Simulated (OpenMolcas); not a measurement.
**Run report: V⁴⁺, multiconfigurational calculation**

System: V⁴⁺, among 5 point charges of −1.5 e at 1.98 Å, trigonal bipyramid (D3h), axial distortion 1.12, whose field is part of the energies.
Method: state-averaged SS-CASPT2, IPEA shift 0.25, imaginary shift 0.1 hartree, closed shells 3s 3p correlated, active space 1 electron in the shell 3d, basis ANO-RCC-VTZP, DKH2 scalar Hamiltonian, spin-orbit coupling by RASSI with atomic mean-field integrals (OpenMolcas).

Input file:
```
&GATEWAY
Coord
1

V 0.0 0.0 0.0
Basis=ANO-RCC-VTZP
Group=NoSym
NoMove
AngMom=0.0 0.0 0.0
AMFI
XField
5 Angstrom 0
1.980000 0.000000 0.000000 -1.500000
-0.990000 1.714730 0.000000 -1.500000
-0.990000 -1.714730 0.000000 -1.500000
0.000000 0.000000 2.217600 -1.500000
0.000000 0.000000 -2.217600 -1.500000
&SEWARD
&RASSCF
FileOrb=start.orb
Symmetry=1
Spin=2
nActEl=1 0 0
Inactive=9
Ras2=5
CIRoot=5 5 1
SDav=5
CIMx=300
Iter=120 100
PrWF=0.3
OrbListing=Nothing
MaxOrb=0
>>> COPY $Project.JobIph JOB001
&RASSI
NrOfJobIphs=1 5
1 2 3 4 5
IphNames
JOB001
EJob
SpinOrbit
DIPRint=1.0
SOCoupling=1000.0
Subsets=2
Property=9
'ANGMOM' 1 'ANGMOM' 2 'ANGMOM' 3 'MLTPL  1' 1 'MLTPL  1' 2 'MLTPL  1' 3
'AMFI' 1 'AMFI' 2 'AMFI' 3
SOProperty=3
'ANGMOM' 1 'ANGMOM' 2 'ANGMOM' 3
>>> COPY JOB001 $Project.JobIph
&CASPT2
Multistate=5 1 2 3 4 5
NoMult
Frozen=5
IPEA=0.25
Imaginary=0.1
MaxIter=60
WThr=0.0 0.3 0.05
PrWF=0.5
NoMix
```

The file start.orb holds starting orbitals from an earlier step. A driver script formed the levels outside the program, from RASSI's spin-orbit matrix and the CASPT2 energies (for multi-state variants, the effective Hamiltonian), averaged over the components of each term or state. The log and the time are those of the CASPT2 step.

Run as:
```bash
OMP_NUM_THREADS=1 MOLCAS_MEM=1689 MOLCAS_PROJECT=a pymolcas a.inp > a.log  # once for each step of the input, in one work folder
```

Output (extracts):
```
--- CASPT2 ---
Orbital specifications:
      -----------------------

      Symmetry species                           1
                                                 a
      Frozen orbitals                            5
      Inactive orbitals                          4
      Active orbitals                            5
      Secondary orbitals                        45
      Deleted orbitals                           0
      Number of basis functions                 59
Type of calculation                        SS-CASPT2
      Fock operator                              state-specific
      IPEA shift                                 0.25
      Real shift                                 0.00
      Imaginary shift                            0.10
      The input orbitals will be transformed to quasi-canonical
Reference energy:        -952.3754034936
      E2 (Non-variational):      -0.2655068150
      Shift correction:          -0.0000701659
      E2 (Variational):          -0.2655769809
      Total energy:            -952.6409804745
      Residual norm:              0.0000000401
      Reference weight:           0.96135
      Contributions to the CASPT2 correlation energy
      Active & Virtual Only:         -0.0000000000
      One Inactive Excited:          -0.0559923170
      Two Inactive Excited:          -0.2095144979
Reference energy:        -952.3754034926
      E2 (Non-variational):      -0.2655067698
      Shift correction:          -0.0000701657
      E2 (Variational):          -0.2655769356
      Total energy:            -952.6409804281
      Residual norm:              0.0000000402
      Reference weight:           0.96135
      Contributions to the CASPT2 correlation energy
      Active & Virtual Only:         -0.0000000000
      One Inactive Excited:          -0.0559922658
      Two Inactive Excited:          -0.2095145040
::    CASPT2 Root  1     Total energy:   -952.64098047
::    CASPT2 Root  2     Total energy:   -952.64098043
::    CASPT2 Root  3     Total energy:   -952.63592491
::    CASPT2 Root  4     Total energy:   -952.63549396
::    CASPT2 Root  5     Total energy:   -952.63233341
```

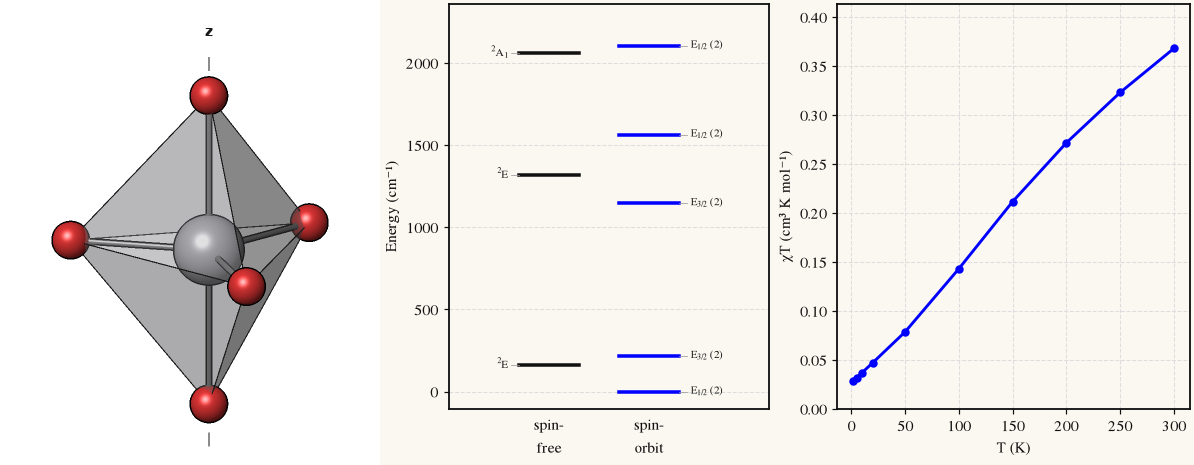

Figure 1. V⁴⁺ (3d) among 5 point charges of −1.5 e at 1.98 Å, arranged as: trigonal bipyramid (D3h), axial distortion 1.12, with its levels and susceptibility. Labels give the representation in O, Td, D4 or D3 as the site allows (double group for half-integer spin) where it could be assigned and, in brackets, the degeneracy; spin-free states, where drawn, share the zero of the spin-orbit levels. Powder susceptibility by Van Vleck's formula. The ground level is E₁/₂, a Kramers doublet, 100 % from states of spin multiplicity 2. Its principal g values are 0.04, 0.65 and 0.65, easy-plane. The next level lies at 217 cm⁻¹ (E₃/₂). The lowest spin-free state is ²E, from the free-ion D term; of the same spin there follow at 1,160 cm⁻¹ (²E) and 1,900 cm⁻¹ (²A₁) above it. χT is 0.0289 cm³ K mol⁻¹ at 2 K and 0.368 at 300 K, an effective moment of 1.72 μB.

Results in brief:

| quantity | value |
| --- | --- |
| outcome | converged |
| energy of the lowest spin-free term | −952.64098 hartree |
| energy of the lowest spin-orbit level | −952.64173 hartree |
| CASPT2 correlation energy | −0.2656 hartree |
| largest spread among components of a term | 94.6 cm⁻¹ |
| lowest reference weight | 0.961 |
| hardware | 1 thread of Arm Neoverse V1, 24 GiB of memory available, shared host |
| wall time | 1.4 s |

Notes:

The components of ²E, which symmetry makes degenerate, are split by 95 cm⁻¹ in CASPT2. This is an artefact; the levels of such states rest on averages and are uncertain by about as much. Caveats: point charges lack covalency, field too small at true ligand charges.
